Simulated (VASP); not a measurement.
**MnS: structure and properties in VASP**

What structure and properties does r2SCAN give MnS, and how near are they to the measured ones? The steps: relaxing cell and atoms (r2SCAN), density, ELF and potential (r2SCAN), band structure (r2SCAN), total and projected DOS (r2SCAN), optical spectrum (r2SCAN) and relaxing the atoms (r2SCAN), changed input. The start is a cell from a database of measured crystal structures.

Main program and level: VASP 6.6.1; r2SCAN, spin-polarised from a ferromagnetic start (one magnetic atom a cell); plane waves and PAW (Mn_pv, S), in the first sound run; inputs show where later runs differ.

Experimental background.

For MnS, rock salt (single crystal, x = 0, 300 K), “Single-Crystal and Powder Neutron Diffraction Study of FeXMn1-XS Solid Solutions” (2011, arxiv:1108.4537) gives, by X-ray diffraction: lattice constant a (cubic cell parameter) 5.224 Å.

The database entry behind the starting cell differs from later determinations by our own check (an axis about 0.2 % short against later determinations), so it need not match the best structure at ambient conditions.

## (1) Starting point

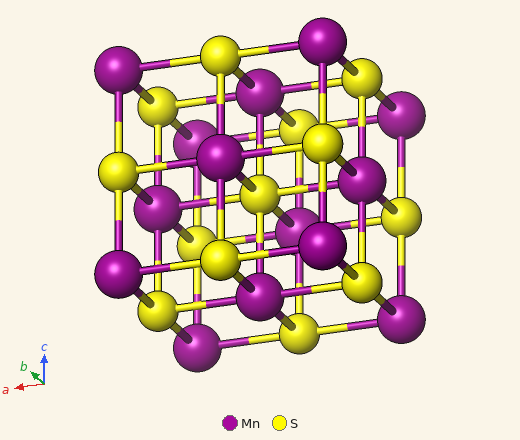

Start, viewed from a free direction; manganese purple, sulfur yellow. This picture shows the conventional cell, with its axes. Some periodic images of atoms are drawn too.

Structure file:

```cif
data_structure
_symmetry_space_group_name_H-M 'P 1'
_symmetry_Int_Tables_number 1
_cell_length_a 3.6833
_cell_length_b 3.6833
_cell_length_c 3.6833
_cell_angle_alpha 60.000
_cell_angle_beta 60.000
_cell_angle_gamma 60.000
_cell_volume 35.33
loop_
_atom_site_label
_atom_site_type_symbol
_atom_site_fract_x
_atom_site_fract_y
_atom_site_fract_z
_atom_site_occupancy
Mn1 Mn 0.00000 0.00000 0.00000 1
S2 S 0.50000 0.50000 0.50000 1
```

## (2) Relaxing cell and atoms (r2SCAN)

Properties are meant for the cell that this level of theory prefers, so cell and atoms are relaxed first (ISIF = 3) until forces and stress are small; EDIFFG sets the threshold. r2SCAN adds the kinetic-energy density, costs more than a GGA and is run with LASPH.

Input file INCAR:

```
SYSTEM = MnS
PREC = Accurate
ENCUT = 400
EDIFF = 1E-06
NELM = 100
ISMEAR = 0
SIGMA = 0.05
LREAL = .FALSE.
ALGO = Normal
METAGGA = R2SCAN
LASPH = .TRUE.
NBANDS = 16
ISPIN = 2
MAGMOM = 4 0
LMAXMIX = 4
LORBIT = 11
LWAVE = .FALSE.
LCHARG = .FALSE.
KPAR = 2
IBRION = 2
NSW = 60
ISIF = 3
EDIFFG = -0.01
```

Input file POSCAR:

```
MnS
1.0
    0.0000000000      2.6045000000      2.6045000000
    2.6045000000      0.0000000000      2.6045000000
    2.6045000000      2.6045000000      0.0000000000
Mn S
1 1
Direct
    0.0000000000      0.0000000000      0.0000000000
    0.5000000000      0.5000000000      0.5000000000
```

Input file KPOINTS:

```
Automatic mesh
0
Gamma
7 7 7
0 0 0
```

Potentials, in the order of the species: Mn_pv and S (PBE family, release 64).

Started as:

```sh
$ mpirun -np 2 vasp_std
```

What it wrote:

```text
[banner, memory and clock lines left out]
running    2 mpi-ranks, on    1 nodes
 distrk:  each k-point on    1 cores,    2 groups
 distr:  one band on    1 cores,    1 groups

 POSCAR found type information on POSCAR MnS
 POSCAR found :  2 types and       2 ions
|                                                                             |
|               ----> ADVICE to this user running VASP <----                  |
|                                                                             |
|     You enforced a specific xc type in the INCAR file but a different       |
|     [... a line on the potential file left out ...]
|     I HOPE YOU KNOW WHAT YOU ARE DOING!                                     |
|                                                                             |

 LDA part: xc-table for (None), standard interpolation
 POSCAR, INCAR and KPOINTS ok, starting setup
 FFT: planning ... GRIDC
 FFT: planning ... GRID_SOFT
 FFT: planning ... GRID
 WAVECAR not read
 entering main loop
       N       E                     dE             d eps       ncg     rms          rms(c)
DAV:   1     0.111882096699E+03    0.11188E+03   -0.96379E+03  1336   0.104E+03
DAV:   2    -0.238069504885E+02   -0.13569E+03   -0.12895E+03  1488   0.300E+02
DAV:   3    -0.290679538330E+02   -0.52610E+01   -0.52388E+01  1560   0.663E+01
DAV:   4    -0.291302549082E+02   -0.62301E-01   -0.62295E-01  1544   0.739E+00
DAV:   5    -0.291315803156E+02   -0.13254E-02   -0.13254E-02  1520   0.109E+00    0.120E+01
DAV:   6    -0.247497893451E+02    0.43818E+01   -0.12492E+01  1296   0.433E+01    0.147E+01
DAV:   7    -0.248812799177E+02   -0.13149E+00   -0.93080E-01  1280   0.102E+01    0.829E+00
DAV:   8    -0.248723584932E+02    0.89214E-02   -0.13095E-01  1328   0.494E+00    0.466E+00
DAV:   9    -0.248766359078E+02   -0.42774E-02   -0.75628E-02  1400   0.325E+00    0.871E-01
DAV:  10    -0.248754662916E+02    0.11696E-02   -0.19484E-02  1336   0.180E+00    0.261E-01
DAV:  11    -0.248758102177E+02   -0.34393E-03   -0.10568E-03  1304   0.317E-01    0.147E-01
DAV:  12    -0.248758607904E+02   -0.50573E-04   -0.12148E-04  1456   0.149E-01    0.735E-02
DAV:  13    -0.248758845202E+02   -0.23730E-04   -0.18549E-05  1488   0.469E-02    0.485E-02
DAV:  14    -0.248759014511E+02   -0.16931E-04   -0.68058E-06  1408   0.278E-02    0.141E-02
DAV:  15    -0.248759037383E+02   -0.22871E-05   -0.31445E-06  1344   0.146E-02    0.602E-03
DAV:  16    -0.248759056613E+02   -0.19230E-05   -0.39461E-07   648   0.485E-03    0.149E-03
DAV:  17    -0.248759055239E+02    0.13734E-06   -0.29435E-08   640   0.175E-03
   1 F= -.24875906E+02 E0= -.24875423E+02  d E =-.248759E+02  mag=     4.9652
 curvature:   0.00 expect dE= 0.000E+00 dE for cont linesearch  0.000E+00
 trial: gam= 0.00000 g(F)=  0.147E-64 g(S)=  0.650E-04 ort = 0.000E+00 (trialstep = 0.100E+01)
 search vector abs. value=  0.650E-04
 bond charge predicted
       N       E                     dE             d eps       ncg     rms          rms(c)
DAV:   1    -0.248769779899E+02   -0.10723E-02   -0.19235E-02  1280   0.200E+00    0.333E-01
DAV:   2    -0.248758087921E+02    0.11692E-02   -0.26973E-03  1280   0.854E-01    0.294E-01
DAV:   3    -0.248760081029E+02   -0.19931E-03   -0.30469E-04  1328   0.164E-01    0.803E-02
DAV:   4    -0.248759864518E+02    0.21651E-04   -0.30762E-05  1440   0.503E-02    0.435E-02
DAV:   5    -0.248759615973E+02    0.24854E-04   -0.16674E-05  1384   0.266E-02    0.201E-02
DAV:   6    -0.248759668284E+02   -0.52310E-05   -0.49650E-06  1392   0.281E-02    0.153E-02
DAV:   7    -0.248759570113E+02    0.98170E-05   -0.15542E-06   984   0.142E-02    0.225E-03
DAV:   8    -0.248759559604E+02    0.10509E-05   -0.82182E-08   640   0.276E-03    0.105E-03
DAV:   9    -0.248759559828E+02   -0.22400E-07   -0.25108E-08   640   0.142E-03
   2 F= -.24875956E+02 E0= -.24875475E+02  d E =-.504589E-04  mag=     4.9651
 trial-energy change:   -0.000050  1 .order   -0.000020   -0.000065    0.000024
 step:   0.9043(harm=  0.7297)  dis= 0.00000  next Energy=   -24.875957 (dE=-0.516E-04)
 reached required accuracy - stopping structural energy minimisation
```

Run time: 95 s. Hardware: 2 MPI ranks of AMD EPYC 7R43, shared host; peak memory 0.24 GiB; 3.1 min of CPU time.

The logs omit lines about the potential files and the build; timing stands in the text.

Parts of OUTCAR (step 2):

```text
ion  position               nearest neighbor table
   1  0.000  0.000  0.000-   2 2.60   2 2.60   2 2.60   2 2.60   2 2.60   2 2.60
   2  0.500  0.500  0.500-   1 2.60   1 2.60   1 2.60   1 2.60   1 2.60   1 2.60

  LATTYP: Found a face centered cubic cell.
 ALAT       =     5.2090000000

 Subroutine GETGRP returns: Found 48 space group operations
 (whereof 48 operations were pure point group operations)

The static configuration has the point symmetry O_h .

 Found     20 irreducible k-points:

   k-points           NKPTS =     20   k-points in BZ     NKDIM =     20   number of bands    NBANDS=     16

   dimension x,y,z NGX =    24 NGY =   24 NGZ =   24
   dimension x,y,z NGXF=    48 NGYF=   48 NGZF=   48

   ENCUT  =  400.0 eV  29.40 Ry    5.42 a.u.   6.01  6.01  6.01*2*pi/ulx,y,z

   NELECT =      19.0000    total number of electrons

 k-points in reciprocal lattice and weights: Automatic mesh
   0.00000000  0.00000000  0.00000000       0.003
   0.14285714  0.00000000  0.00000000       0.023
   0.28571429  0.00000000  0.00000000       0.023
   0.42857143  0.00000000  0.00000000       0.023
   0.14285714  0.14285714  0.00000000       0.017
   0.28571429  0.14285714  0.00000000       0.070
   0.42857143  0.14285714  0.00000000       0.070
  -0.42857143  0.14285714  0.00000000       0.070
  -0.28571429  0.14285714  0.00000000       0.070
[...]
-0.42857143  0.42857143  0.14285714       0.070
  -0.28571429  0.42857143  0.14285714       0.070

 average (electrostatic) potential at core
       1 -73.8520       2 -87.9226

 E-fermi :   6.6501

 spin component 1
 k-point     1 :       0.0000    0.0000    0.0000
  band No.  band energies     occupation
    ...
      8       2.6935      1.00000
      9       2.6935      1.00000
     10       4.6111      1.00000
     11       4.6111      1.00000
     12       4.6111      1.00000
     13       8.7836      0.00000
     14      15.4944      0.00000
     15      15.4944      0.00000
     16      15.4944      0.00000

 k-point     2 :       0.1429    0.0000    0.0000
  band No.  band energies     occupation
    ...
      8       2.7118      1.00000
      9       2.7119      1.00000
     10       3.8157      1.00000
     11       5.1287      1.00000
     12       5.1288      1.00000
     13       9.8923      0.00000
     14      14.2363      0.00000
     15      15.2757      0.00000
     16      15.2758      0.00000

 k-point     3 :       0.2857    0.0000    0.0000
  band No.  band energies     occupation
    ...
      8       2.9032      1.00000
      9       2.9032      1.00000
     10       3.4693      1.00000
     11       5.9912      1.00000
     12       5.9913      1.00000
     13      10.5225      0.00000
     14      13.6904      0.00000
     15      13.6904      0.00000
     16      14.1942      0.00000

 k-point     4 :       0.4286    0.0000    0.0000
  band No.  band energies     occupation
    ...
      8       3.0659      1.00000
      9       3.0659      1.00000
     10       3.5176      1.00000
     11       6.6114      0.86277
     12       6.6115      0.86260
     13       9.9119      0.00000
     14      12.4893      0.00000
     15      12.4893      0.00000
     16      15.4440      0.00000

 k-point     5 :       0.1429    0.1429    0.0000
  band No.  band energies     occupation
    ...
      8       2.5330      1.00000
      9       2.7363      1.00000
     10       4.5589      1.00000
     11       4.5589      1.00000
     12       4.6430      1.00000
     13      10.4155      0.00000
     14      14.1441      0.00000
     15      14.5184      0.00000
     16      15.4648      0.00000

 k-point     6 :       0.2857    0.1429    0.0000
  band No.  band energies     occupation
    ...
      8       2.7047      1.00000
      9       2.9229      1.00000
     10       3.6970      1.00000
     11       4.8915      1.00000
     12       5.5844      1.00000
     13      11.2947      0.00000
     14      12.6593      0.00000
     15      13.6866      0.00000
     16      15.0593      0.00000

  Total        0.0111028      0.0111028      0.0111028      0.0000000      0.0000000      0.0000000
  in kB        0.5045270      0.5045270      0.5045270      0.0000000      0.0000000      0.0000000
  external PRESSURE =       0.5045270 kB  Pullay stress =       0.0000000 kB

  energy-cutoff  :      400.00
  volume of cell :       35.26
      direct lattice vectors                 reciprocal lattice vectors
    -0.000000000  2.602616520  2.602616520    -0.192114357  0.192114357  0.192114357
     2.602616520  0.000000000  2.602616520     0.192114357 -0.192114357  0.192114357
     2.602616520  2.602616520  0.000000000     0.192114357  0.192114357 -0.192114357

 POSITION                                       TOTAL-FORCE (eV/Angst)
 -----------------------------------------------------------------------------------
      2.60262      5.20523      2.60262         0.000000     -0.000000     -0.000000
      2.60262      2.60262      2.60262         0.000000      0.000000      0.000000
 -----------------------------------------------------------------------------------
    total drift:                               -0.000000     -0.000000      0.000000

  FREE ENERGIE OF THE ION-ELECTRON SYSTEM (eV)
  ---------------------------------------------------
  free  energy   TOTEN  =       -24.8759559828 eV

  energy  without entropy=      -24.8749939249  energy(sigma->0) =      -24.87547495

 reached required accuracy - stopping structural energy minimisation

 total charge
# of ion       s       p       d       tot
------------------------------------------
    1        0.220   6.162   4.899  11.281
    2        1.310   2.477   0.000   3.787
--------------------------------------------------
tot          1.530   8.639   4.899  15.068

 magnetization (x)
# of ion       s       p       d       tot
------------------------------------------
    1        0.051   0.037   4.400   4.488
    2        0.030   0.106   0.000   0.135
--------------------------------------------------
tot          0.080   0.143   4.400   4.623

[... 6 further parts left out ...]
```

The cell holds one magnetic atom, so no antiferromagnetic order fits into it. Experiment finds antiferromagnetic order in this phase (below 150 K, arxiv:1108.4537), so this ferromagnetic run describes another state. The k-mesh is coarse for a metal. The PAW data sets were made with PBE, which is usual practice but a small mismatch for other functionals. The run keeps the 48 symmetry operations of its start, so it cannot find a distortion of lower symmetry.

Little changed from the start: no atom moved by 0.005 Å and no cell edge by 0.1 %.

This step gave:

```
electrons                                         : 19
bands                                             : 16
irreducible k-points                              : 20
symmetry operations                               : 48
free energy (TOTEN)                               : -24.88 eV
energy at zero smearing                           : -24.88 eV
Fermi energy                                      : 6.650 eV
pressure                                          : 0.05045 GPa
moment of the cell, from the last line of the log : 4.965 μB
metallic                                          : yes
SCF cycles over all ionic steps                   : 26
```

Spin moment in the PAW sphere by atom:

```tsv
atom	spin moment in the PAW sphere (μB)
Mn1	4.49
S2	0.14
```

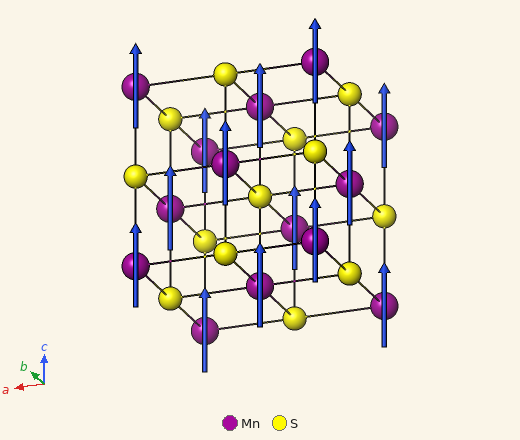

Spin moment in the PAW sphere as arrows, the longest 4.49 μB. Up and down stand for the sign. Arrows give size and sign along the axis of quantisation, drawn up and down the page. Some periodic images of atoms are drawn too.

It ends with forces that vanish by symmetry and a pressure of 0.05 GPa. The volume lies -0.2 % from that of the database's start, which holds the thermal and zero-point expansion of its experiment.

[end of part 1 of 3]

[Lines on the potential files, build, host, timing and source positions are cut from VASP's logs without a mark.]

[Logs are printed without paths, hosts, clocks, repeated set-up lines and the standing remarks that a program may print on its own settings, such as how far it seeks lower states.]

[Hosts, paths, dates, database ids (printed as entryN), source tags and the programs' standing remarks are cut or masked in the printed files.]

[A measured line is paired with the nearest computed mode of its activity, which favours agreement.]

[In band tables of VASP the shares of atoms and orbitals are scaled to a sum of 1 inside the atoms' spheres.]
